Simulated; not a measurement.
## Charge state 0 of V_i (tetrahedral) in Si (Fd-3m)

One charge state (0) of a interstitial in Si (Fd-3m), run in a cell of 64 host atoms with 1 V put in.

Method: plane-wave PAW DFT, PBE; relaxation and single points of a defect supercell.

## (1) The structure

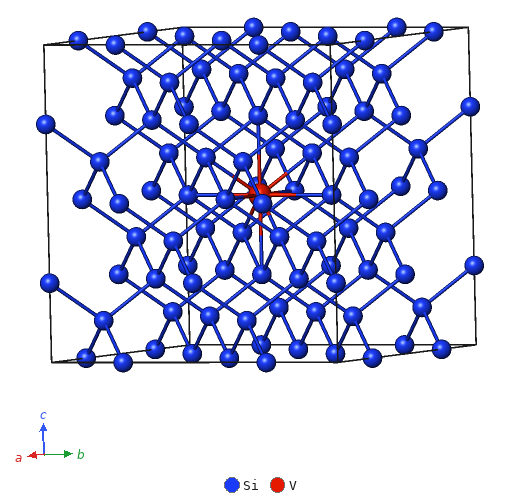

Start, viewed slightly off an axis; silicon blue, vanadium red. Some periodic images of atoms are drawn too.

The cell holds 65 atoms: 64 Si and 1 V. Cell: a = 10.940 Å, b = 10.940 Å, c = 10.940 Å, α = 90.0°, β = 90.0°, γ = 90.0°. It derives from Si (space group Fd-3m). Nearest the centre at fractional (0.500, 0.500, 0.750): V65 at 0.00 Å, Si31 at 2.37 Å, Si46 at 2.37 Å, Si61 at 2.37 Å, Si16 at 2.37 Å, Si49 at 2.73 Å, Si27 at 2.73 Å, Si42 at 2.73 Å.

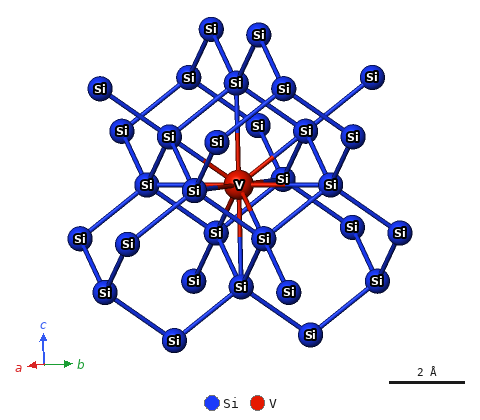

The atoms within 5 Å of the centre.

Known beforehand: the electronic dielectric constant, 12.98, and the static one, 12.98, computed on the host (DFPT, PBE).

The cell's shortest repeat is 10.9 Å.

Spin is on, and the cell's moment is fixed at 1 μB.

## (2) Geometry, PBE

Each atom starts 0.05 Å or so off its site in a random direction: a symmetric start keeps its symmetry, and would miss off-centre moves and Jahn–Teller distortions. Forces are taken at the zone centre alone. The electron count is odd, so at least one spin is unpaired; this run locks the moment at 1 μB.

Input file q0_M1.relax_smeared/input.yaml:

```yaml
crystal:
  lattice:
    - [10.93956825, 0.0, 0.0]
    - [0.0, 10.93956825, 0.0]
    - [0.0, 0.0, 10.93956825]
  atoms:
    - { symbol: Si, position: [0.0, 0.0, 0.0] }
    - { symbol: Si, position: [0.0, 0.25, 0.25] }
    - { symbol: Si, position: [0.25, 0.0, 0.25] }
    - { symbol: Si, position: [0.25, 0.25, 0.0] }
    - { symbol: Si, position: [0.125, 0.125, 0.125] }
    - { symbol: Si, position: [0.125, 0.375, 0.375] }
    - { symbol: Si, position: [0.375, 0.125, 0.375] }
    - { symbol: Si, position: [0.375, 0.375, 0.125] }
    - { symbol: Si, position: [0.0, 0.0, 0.5] }
    - { symbol: Si, position: [0.0, 0.25, 0.75] }
    - { symbol: Si, position: [0.25, 0.0, 0.75] }
    - { symbol: Si, position: [0.25, 0.25, 0.5] }
    - { symbol: Si, position: [0.125, 0.125, 0.625] }
    - { symbol: Si, position: [0.125, 0.375, 0.875] }
    - { symbol: Si, position: [0.375, 0.125, 0.875] }
    - { symbol: Si, position: [0.375, 0.375, 0.625] }
    - { symbol: Si, position: [0.0, 0.5, 0.0] }
    - { symbol: Si, position: [0.0, 0.75, 0.25] }
    - { symbol: Si, position: [0.25, 0.5, 0.25] }
    - { symbol: Si, position: [0.25, 0.75, 0.0] }
    - { symbol: Si, position: [0.125, 0.625, 0.125] }
    - { symbol: Si, position: [0.125, 0.875, 0.375] }
    - { symbol: Si, position: [0.375, 0.625, 0.375] }
    - { symbol: Si, position: [0.375, 0.875, 0.125] }
    - { symbol: Si, position: [0.0, 0.5, 0.5] }
    - { symbol: Si, position: [0.0, 0.75, 0.75] }
    - { symbol: Si, position: [0.25, 0.5, 0.75] }
    - { symbol: Si, position: [0.25, 0.75, 0.5] }
    - { symbol: Si, position: [0.125, 0.625, 0.625] }
    - { symbol: Si, position: [0.125, 0.875, 0.875] }
    - { symbol: Si, position: [0.375, 0.625, 0.875] }
    - { symbol: Si, position: [0.375, 0.875, 0.625] }
    - { symbol: Si, position: [0.5, 0.0, 0.0] }
    - { symbol: Si, position: [0.5, 0.25, 0.25] }
    - { symbol: Si, position: [0.75, 0.0, 0.25] }
    - { symbol: Si, position: [0.75, 0.25, 0.0] }
    - { symbol: Si, position: [0.625, 0.125, 0.125] }
    - { symbol: Si, position: [0.625, 0.375, 0.375] }
    - { symbol: Si, position: [0.875, 0.125, 0.375] }
    - { symbol: Si, position: [0.875, 0.375, 0.125] }
    - { symbol: Si, position: [0.5, 0.0, 0.5] }
    - { symbol: Si, position: [0.5, 0.25, 0.75] }
    - { symbol: Si, position: [0.75, 0.0, 0.75] }
    - { symbol: Si, position: [0.75, 0.25, 0.5] }
    - { symbol: Si, position: [0.625, 0.125, 0.625] }
    - { symbol: Si, position: [0.625, 0.375, 0.875] }
    - { symbol: Si, position: [0.875, 0.125, 0.875] }
    - { symbol: Si, position: [0.875, 0.375, 0.625] }
    - { symbol: Si, position: [0.5, 0.5, 0.0] }
    - { symbol: Si, position: [0.5, 0.75, 0.25] }
    - { symbol: Si, position: [0.75, 0.5, 0.25] }
    - { symbol: Si, position: [0.75, 0.75, 0.0] }
    - { symbol: Si, position: [0.625, 0.625, 0.125] }
    - { symbol: Si, position: [0.625, 0.875, 0.375] }
    - { symbol: Si, position: [0.875, 0.625, 0.375] }
    - { symbol: Si, position: [0.875, 0.875, 0.125] }
    - { symbol: Si, position: [0.5, 0.5, 0.5] }
    - { symbol: Si, position: [0.5, 0.75, 0.75] }
    - { symbol: Si, position: [0.75, 0.5, 0.75] }
    - { symbol: Si, position: [0.75, 0.75, 0.5] }
    - { symbol: Si, position: [0.625, 0.625, 0.625] }
    - { symbol: Si, position: [0.625, 0.875, 0.875] }
    - { symbol: Si, position: [0.875, 0.625, 0.875] }
    - { symbol: Si, position: [0.875, 0.875, 0.625] }
    - { symbol: V, position: [0.5, 0.5, 0.750332], spin: 1.0 }
  host:
    repeats: [2, 2, 2]
    atoms:
      - { symbol: Si, position: [0.0, 0.0, 0.0] }
      - { symbol: Si, position: [0.0, 0.5, 0.5] }
      # ... 6 more atoms of the perfect host
basis:
  ecutwfc: 420
  xc_grid: 2
hamiltonian:
  xc: pbe
kpoints:
  mp_grid: { grid: [1, 1, 1] }
magnetization:
  spin_polarized: true
  initial_magnetization: 1
  spin_locking: { lock_magnetization: hard }
scf:
  occupations: { method: fermi_dirac, width: 0.01 }
  max_iter: 100
output:
  forces: true
  charged_corrections:
    epsilon: 12.98
    static_epsilon: 12.98
    defect_position: [0.5, 0.5, 0.750332]
relax:
  f_tol: 0.01
  max_steps: 80
  random_displacement: { amplitude: 0.05, seed: 1978 }
checkpoint:
  write: "../q0_M1.relax_smeared.run"
  compress: false
  write_wavefunctions: true
  write_every: 100000
```

Command:

```bash
dft run input.yaml --threads 4 --pin off --max-ram 9420MiB --backend cpu --events-out ev --progress --plain --runs-dir out
```

Numbers of over 12 decimals in the logs are rounded to 6 here.

Output:

```text
[... repeated set-up lines and file paths are left out, and long positions are rounded to six places ...]
Engine: dft, aarch64-unknown-linux-gnu
Pseudopotentials: kind: paw
Pseudopotential: Si, paw, valence charge 4, recommended cutoff 420 eV (normal), Si.paw
Pseudopotential: V, paw, valence charge 13, recommended cutoff 420 eV (normal), V.paw
Functional definition: PBE
  parameter kappa = 0.804
  parameter beta = 0.066725
  exchange = pbe_x(kappa = kappa, mu = beta*pi^2/3)
  correlation = pbe_c(beta = beta)
Crystal: 65 atoms, lattice volume = 1309.184 Å³
Basis set: ecut = 420 eV, 25677 PW (Γ), exchange–correlation on 150×150×150 points (8 copies of the dense FFT grid, shifted against one another)
Bands: 200, of which v1, the nominal top of the filled ones, is band 135 counted from 1 (134 counted from 0)
Symmetry: 1 space group operations
k-points: 1
Non-local potential: Si, projectors of the file, l = 0: 2, l = 1: 2, l = 2: 2
Non-local potential: V, projectors of the file, l = 0: 3, l = 1: 2, l = 2: 3, l = 3: 1
PAW form: soft (Blöchl's): semilocal exchange-correlation on the pseudo side does not see the compensation charge
PAW one-centre angular grid: Si, 110 points (default); XC on 64 Gauss nodes
PAW one-centre angular grid: V, 590 points (default); XC on 64 Gauss nodes
Initial density: superposition of atomic densities (chi_scale 0.1, normalization cell)
Starting moments: Σ|m| = 1 μB on 1 of 65 sites
Initial wavefunctions: pseudopotential atomic-orbital guess
Functional: x = pbe(κ = 0.804, μ = 0.219515), c = pbe(β = 0.066725)
SCF iter   1: F=—  HF=-43601.102877 eV  |F-HF|=—  |Δ(HF+E_count)|=         —  Δρ=2.37e-2 (↑2.37e-2 ↓2.32e-2)  dr2=2.73e1  dr2_m=5.05e-2  M=1.000 μB ∫|m|=1.320 μB  β_m=0.30  ethr=3.10e-3  ⟨swp⟩=6.0  Hψ=1797  notcnv=0  defer=83
preconditioner: auto → Kerker (q_TF=auto, 2.096 Å⁻¹)  [metal: Δε(μ)=0.013 eV  Ē_g=7.965 eV  σ=0.010 eV  W_gap=0.30  n_scr=202 (ndim 8)  ℏωp=16.6 eV  f_vac=0.000  D(μ)=56.53/eV (n_scr^D=460)]
spin=Collinear: Kerker preconditioning applied to the charge; magnetization (m = ρ↑ − ρ↓) channel mixes plain (no charge-response kernel on spin).
SCF iter   2: F=—  HF=-43598.738109 eV  |F-HF|=—  |Δ(HF+E_count)|=    2.36e0  Δρ=1.80e-2 (↑1.80e-2 ↓1.80e-2)  dr2=1.77e1  dr2_m=2.63e-2  M=1.000 μB ∫|m|=1.372 μB  β_m=0.65  ethr=3.10e-3  ⟨swp⟩=2.0  Hψ=464  notcnv=0  defer=93
SCF iter   3: F=—  HF=-43595.798753 eV  |F-HF|=—  |Δ(HF+E_count)|=    2.94e0  Δρ=6.30e-3 (↑6.30e-3 ↓4.23e-3)  dr2=1.58e0  dr2_m=2.11e-2  M=1.000 μB ∫|m|=1.486 μB  β_m=0.59  ethr=3.10e-3  ⟨swp⟩=3.0  Hψ=704  notcnv=0  defer=112
SCF iter   4: F=—  HF=-43595.694783 eV  |F-HF|=—  |Δ(HF+E_count)|=   1.04e-1  Δρ=2.20e-3 (↑2.20e-3 ↓1.79e-3)  dr2=4.22e-1  dr2_m=8.59e-3  M=1.000 μB ∫|m|=1.471 μB  β_m=0.79  ethr=5.87e-4  ⟨swp⟩=2.0  Hψ=748  notcnv=0  defer=112
SCF iter   5: F=—  HF=-43595.879393 eV  |F-HF|=—  |Δ(HF+E_count)|=   1.85e-1  Δρ=1.10e-3 (↑1.10e-3 ↓5.24e-4)  dr2=6.68e-2  dr2_m=1.78e-3  M=1.000 μB ∫|m|=1.364 μB  β_m=0.90  ethr=1.57e-4  ⟨swp⟩=2.0  Hψ=686  notcnv=0  defer=112
SCF iter   6: F=—  HF=-43595.899136 eV  |F-HF|=—  |Δ(HF+E_count)|=         —  Δρ=8.22e-4 (↑8.09e-4 ↓8.22e-4)  dr2=4.37e-3  dr2_m=7.51e-3  M=1.000 μB ∫|m|=1.255 μB  β_m=0.90  ethr=2.48e-5  ⟨swp⟩=2.5  Hψ=568  notcnv=0  defer=112
SCF iter   7: F=—  HF=-43595.900560 eV  |F-HF|=—  |Δ(HF+E_count)|=   1.42e-3  Δρ=5.56e-4 (↑6.78e-5 ↓5.56e-4)  dr2=8.28e-3  dr2_m=9.60e-4  M=1.000 μB ∫|m|=1.217 μB  β_m=0.95  ethr=1.62e-6  ⟨swp⟩=2.5  Hψ=693  notcnv=0  defer=112
SCF iter   8: F=—  HF=-43595.901940 eV  |F-HF|=—  |Δ(HF+E_count)|=   1.38e-3  Δρ=1.08e-4 (↑8.26e-5 ↓1.08e-4)  dr2=1.15e-3  dr2_m=9.02e-6  M=1.000 μB ∫|m|=1.196 μB  β_m=0.97  ethr=1.62e-6  ⟨swp⟩=2.0  Hψ=686  notcnv=0  defer=112
SCF iter   9: F=—  HF=-43595.902007 eV  |F-HF|=—  |Δ(HF+E_count)|=   6.73e-5  Δρ=5.35e-5 (↑5.35e-5 ↓4.63e-5)  dr2=2.44e-4  dr2_m=2.21e-6  M=1.000 μB ∫|m|=1.194 μB  β_m=0.99  ethr=4.29e-7  ⟨swp⟩=2.0  Hψ=670  notcnv=0  defer=112
SCF iter  10: F=—  HF=-43595.902043 eV  |F-HF|=—  |Δ(HF+E_count)|=   3.59e-5  Δρ=1.96e-5 (↑8.92e-6 ↓1.96e-5)  dr2=1.99e-5  dr2_m=1.72e-6  M=1.000 μB ∫|m|=1.194 μB  β_m=0.99  ethr=9.09e-8  ⟨swp⟩=2.0  Hψ=670  notcnv=0  defer=112
SCF iter  11: F=—  HF=-43595.902045 eV  |F-HF|=—  |Δ(HF+E_count)|=   2.39e-6  Δρ=6.31e-6 (↑3.26e-6 ↓6.31e-6)  dr2=1.64e-6  dr2_m=1.91e-7  M=1.000 μB ∫|m|=1.193 μB  β_m=1.00  ethr=7.41e-9  ⟨swp⟩=2.0  Hψ=669  notcnv=0  defer=112
SCF iter  12: F=—  HF=-43595.902046 eV  |F-HF|=—  |Δ(HF+E_count)|=   3.26e-7  Δρ=2.50e-6 (↑1.48e-6 ↓2.50e-6)  dr2=2.68e-7  dr2_m=1.82e-8  M=1.000 μB ∫|m|=1.193 μB  β_m=0.98  ethr=6.09e-10  ⟨swp⟩=2.0  Hψ=670  notcnv=0  defer=112
SCF iter  13: F=-43595.902045 eV  HF=-43595.902046 eV  |F-HF|=2.68e-7  |Δ(HF+E_count)|=   4.71e-8  Δρ=2.06e-6 (↑1.40e-6 ↓2.06e-6)  dr2=2.90e-7  dr2_m=2.70e-9  M=1.000 μB ∫|m|=1.193 μB  ethr=9.95e-11  ⟨swp⟩=1.0  Hψ=1078  notcnv=0
SCF 1 converged in 13 iterations: F = -43595.902045 eV  dr2 = 2.90e-7
  greatest PAW one-centre occupation: 0.999 electrons in one spin orbital (limit 2), on the V atom at site 64 (counted from 0), in its partial waves of l = 0
relax step   1: F+E_penalty+E_count = -43595.90204532 eV  Δ(F+E_penalty+E_count) = +0.000e0 eV  max|allowed force component| = 1.096e0 eV/Å  Δτ_max = 0.0000 Å  (13 SCF iters, dr2 threshold 2.50e-6 eV, accepted)
[... the SCF cycles and remarks between the steps are left out from here to the last step ...]
relax step   2: F+E_penalty+E_count = -43596.81700399 eV  Δ(F+E_penalty+E_count) = -9.150e-1 eV  max|allowed force component| = 3.531e-1 eV/Å  Δτ_max = 0.0901 Å  (8 SCF iters, dr2 threshold 7.51e-5 eV, accepted)
relax step   3: F+E_penalty+E_count = -43596.79635624 eV  Δ(F+E_penalty+E_count) = +2.065e-2 eV  max|allowed force component| = 7.388e-1 eV/Å  Δτ_max = 0.1228 Å  (8 SCF iters, dr2 threshold 7.79e-6 eV, rejected (line search))
relax step   4: F+E_penalty+E_count = -43596.91113491 eV  Δ(F+E_penalty+E_count) = -9.413e-2 eV  max|allowed force component| = 7.104e-2 eV/Å  Δτ_max = 0.0453 Å  (9 SCF iters, accepted)
relax step   5: F+E_penalty+E_count = -43596.86169079 eV  Δ(F+E_penalty+E_count) = +4.944e-2 eV  max|allowed force component| = 2.874e-1 eV/Å  Δτ_max = 0.0695 Å  (9 SCF iters, dr2 threshold 3.15e-7 eV, rejected (line search))
relax step   6: F+E_penalty+E_count = -43596.91637557 eV  Δ(F+E_penalty+E_count) = -5.241e-3 eV  max|allowed force component| = 3.863e-2 eV/Å  Δτ_max = 0.0126 Å  (9 SCF iters, accepted)
relax step   7: F+E_penalty+E_count = -43596.91229202 eV  Δ(F+E_penalty+E_count) = +4.084e-3 eV  max|allowed force component| = 8.924e-2 eV/Å  Δτ_max = 0.0388 Å  (9 SCF iters, rejected (line search))
relax step   8: F+E_penalty+E_count = -43596.92020783 eV  Δ(F+E_penalty+E_count) = -3.832e-3 eV  max|allowed force component| = 2.531e-2 eV/Å  Δτ_max = 0.0137 Å  (9 SCF iters, accepted)
relax step   9: F+E_penalty+E_count = -43596.91843356 eV  Δ(F+E_penalty+E_count) = +1.774e-3 eV  max|allowed force component| = 4.868e-2 eV/Å  Δτ_max = 0.0244 Å  (8 SCF iters, dr2 threshold 1.89e-7 eV, rejected (line search))
relax step  10: F+E_penalty+E_count = -43596.92156089 eV  Δ(F+E_penalty+E_count) = -1.353e-3 eV  max|allowed force component| = 9.689e-3 eV/Å  Δτ_max = 0.0090 Å  (8 SCF iters, accepted)
SCF iter   1: F=—  HF=-43596.922351 eV  |F-HF|=—  |Δ(HF+E_count)|=         —  Δρ=1.34e-4 (↑1.04e-4 ↓1.34e-4)  dr2=5.46e-4  dr2_m=3.49e-5  M=1.000 μB ∫|m|=1.340 μB  β_m=0.65  ethr=1.85e-6  ⟨swp⟩=5.0  Hψ=949  notcnv=0  defer=112
SCF iter   2: F=—  HF=-43596.921599 eV  |F-HF|=—  |Δ(HF+E_count)|=   7.51e-4  Δρ=6.27e-5 (↑4.28e-5 ↓6.27e-5)  dr2=7.51e-5  dr2_m=8.96e-6  M=1.000 μB ∫|m|=1.340 μB  β_m=0.65  ethr=2.03e-7  ⟨swp⟩=1.5  Hψ=528  notcnv=0  defer=112
SCF iter   3: F=—  HF=-43596.921611 eV  |F-HF|=—  |Δ(HF+E_count)|=   1.18e-5  Δρ=1.97e-5 (↑9.92e-6 ↓1.97e-5)  dr2=5.06e-6  dr2_m=1.48e-6  M=1.000 μB ∫|m|=1.340 μB  β_m=0.77  ethr=2.79e-8  ⟨swp⟩=2.0  Hψ=668  notcnv=0  defer=112
SCF iter   4: F=—  HF=-43596.921615 eV  |F-HF|=—  |Δ(HF+E_count)|=   3.42e-6  Δρ=6.62e-6 (↑3.41e-6 ↓6.62e-6)  dr2=4.43e-7  dr2_m=2.47e-7  M=1.000 μB ∫|m|=1.340 μB  β_m=0.88  ethr=1.88e-9  ⟨swp⟩=2.0  Hψ=669  notcnv=0  defer=112
SCF iter   5: F=—  HF=-43596.921615 eV  |F-HF|=—  |Δ(HF+E_count)|=   6.41e-7  Δρ=1.88e-6 (↑1.50e-6 ↓1.88e-6)  dr2=9.61e-8  dr2_m=2.09e-8  M=1.000 μB ∫|m|=1.340 μB  β_m=0.94  ethr=1.65e-10  ⟨swp⟩=3.0  Hψ=679  notcnv=0  defer=112
iter 6 did not close the SCF: its close was put off for a magnetic moment that had not settled (scf_convergence_deferred on its scf_iter line)
SCF iter   6: F=-43596.921615 eV  HF=-43596.921615 eV  |F-HF|=2.52e-8  |Δ(HF+E_count)|=   6.45e-8  Δρ=7.93e-7 (↑7.93e-7 ↓6.79e-7)  dr2=2.98e-8  dr2_m=8.43e-10  M=1.000 μB ∫|m|=1.340 μB  β_m=0.88  ethr=3.57e-11  ⟨swp⟩=3.0  Hψ=1305  notcnv=0
SCF iter   7: F=-43596.921615 eV  HF=-43596.921615 eV  |F-HF|=2.11e-8  |Δ(HF+E_count)|=  5.24e-10  Δρ=4.86e-7 (↑4.86e-7 ↓4.55e-7)  dr2=2.28e-8  dr2_m=6.41e-11  M=1.000 μB ∫|m|=1.340 μB  ethr=1.11e-11  ⟨swp⟩=2.0  Hψ=1148  notcnv=0
SCF 11 converged in 7 iterations: F = -43596.921615 eV  dr2 = 2.28e-8
relax step  11: F+E_penalty+E_count = -43596.92161530 eV  Δ(F+E_penalty+E_count) = -5.442e-5 eV  max|allowed force component| = 6.644e-3 eV/Å  Δτ_max = 0.0049 Å  (7 SCF iters, accepted)
NSCF: frozen V_eff on 1 k-points
the band table was solved once a step of the walk had ended and its energy, with any forces and stress, was formed, with the checks that follow a solve (2197 applications of the Hamiltonian). They found nothing against the state; [...]
SCF converged after 7 iterations
Stability checked in part: among states of this total moment the steps that led to this state did not find it unstable. No probe was made; neither looks for a lower state of another moment (fixed_total_moment; see scf.lower_state_search)
Magnetization: 1.0000 μB (135.0000 up, 134.0000 down)
Absolute magnetization: 1.3470 μB (∫|ρ↑−ρ↓|, with the PAW one-centre terms)
Spin contamination: 0.0157 ħ² per cell (⟨S²⟩ above its minimum at these occupations)
Per-site moments (μB) at R_I (Å): [(0.00139037, 0.976931), (0.0051633, 0.976934), (0.00516822, 0.976959), [... 62 left out ...]
Free energy (F): -43596.921615 eV
Harris-Foulkes:  -43596.921615 eV  (|F-HF|=2.11e-8)
Internal energy: -43596.921564 eV  (E = F + TS)
E sigma→0 (E₀):  -43596.921589 eV
Entropy (-TS):   -0.000052 eV (-0.001 meV/atom)
Fermi energy:    6.496146 (↑ 6.618779, ↓ 6.491283) eV
--- Per-component energies (eV) ---
  E_band       = 33.539865
  E_kinetic    = 2925.631497
  E_local      = -4337.449631  (includes V_loc(G=0)·N_el)
  E_nonlocal   = 1607.583925
  E_hartree    = 1675.386848
  E_xc         = -3657.171299
  E_vxc        = -3150.859376  (∫ρ·V_xc dr)
  E_paw        = -33935.070879  (= ΣΔE_a)
  E_vpaw       = -362.150870  (= ΣTr[D̂ρ^β])
  E_aug_tail   = 0.000660  (compensation charges beyond the density's cutoff)
  E_ewald      = -7875.832683
  E_smearing   = -0.000052  (= −TS)
  E_closure    = -0.000000  (closes the sum)
  Σ components = -43596.921615   (vs F -43596.921615, Δ=0.00e0)
--- Forces (eV/Å), atoms counted from 1 ---
  atom   1  Si     0.00375768     0.00120786    -0.00127857
  atom   2  Si    -0.00124254     0.00148271    -0.00348187
  [... 13 atoms left out ...]
  atom  16  Si    -0.00182511    -0.00075094     0.00324539
  [... 10 atoms left out ...]
  atom  27  Si    -0.00503189     0.00238897     0.00129618
  [... 3 atoms left out ...]
  atom  31  Si    -0.00483937    -0.00038610     0.00150255
  [... 10 atoms left out ...]
  atom  42  Si     0.00223111    -0.00483662     0.00051506
  [... 3 atoms left out ...]
  atom  46  Si    -0.00021831    -0.00391194     0.00170510
  [... 2 atoms left out ...]
  atom  49  Si     0.00033722     0.00056267     0.00025784
  [... 8 atoms left out ...]
  atom  58  Si     0.00147282    -0.00194656    -0.00167321
  atom  59  Si    -0.00234068     0.00124442    -0.00174412
  [... 1 atom left out ...]
  atom  61  Si     0.00213571     0.00340201    -0.00106166
  [... 3 atoms left out ...]
  atom  65  V      0.00590052     0.00664416    -0.00078544
  max |Σ_I F_I| component: 2.51e-6 eV/Å
--- Band table (eV) ---
  k-point 0 ↑: bands = ["-57.6503", "-31.6695", "-31.5194", "-31.5166", [... 192 left out ...] "10.9249", "10.9464", "10.9536", "10.9538"]
  k-point 0 ↓: bands = ["-57.3206", "-31.2506", "-31.2499", "-31.2265", [... 192 left out ...] "10.9370", "10.9500", "10.9625", "10.9626"]
--- Relaxed structure (11 steps of the walk, 7 accepted, 0 SCFs on fresh bases) ---
  F+E_penalty+E_count = -43596.92161530 eV   max|allowed force component| = 6.644e-3 eV/Å
  atoms:
    - { symbol: Si, position: [0.000280, 0.000225, -0.000459] }
    - { symbol: Si, position: [-0.000481, 0.250567, 0.248303] }
    [... 13 atoms left out ...]
    - { symbol: Si, position: [0.370590, 0.370474, 0.619258] }
    [... 10 atoms left out ...]
    - { symbol: Si, position: [0.251065, 0.499065, 0.747949] }
    [... 3 atoms left out ...]
    - { symbol: Si, position: [0.376144, 0.629079, 0.877920] }
    [... 10 atoms left out ...]
    - { symbol: Si, position: [0.499152, 0.250956, 0.747971] }
    [... 3 atoms left out ...]
    - { symbol: Si, position: [0.629168, 0.376037, 0.877918] }
    [... 2 atoms left out ...]
    - { symbol: Si, position: [0.500478, 0.500381, 0.004088] }
    [... 8 atoms left out ...]
    - { symbol: Si, position: [0.500440, 0.755250, 0.749301] }
    - { symbol: Si, position: [0.755348, 0.500346, 0.749305] }
    [... 1 atom left out ...]
    - { symbol: Si, position: [0.629032, 0.628922, 0.624924] }
    [... 3 atoms left out ...]
    - { symbol: V, position: [0.499810, 0.499710, 0.748686] }
```

The job ended after 2.4 min (4 threads of Arm Neoverse V2, shared host; peak memory 1.8 GiB; 9.2 min of CPU time).

(Continued in part 2 of 2.)

[Logs are printed without paths, hosts, clocks, repeated set-up lines and the standing remarks that a program may print on its own settings, such as how far it seeks lower states.]

[Hosts, paths, dates, database ids (printed as entryN), source tags and the programs' standing remarks are cut or masked in the printed files.]

[A defect's name tells the site on which it was built; relaxed atoms can leave that site.]

[For some hosts the program warned that the k-mesh of the response run may be too coarse for force constants and the static dielectric constant; such warnings are not shown here.]
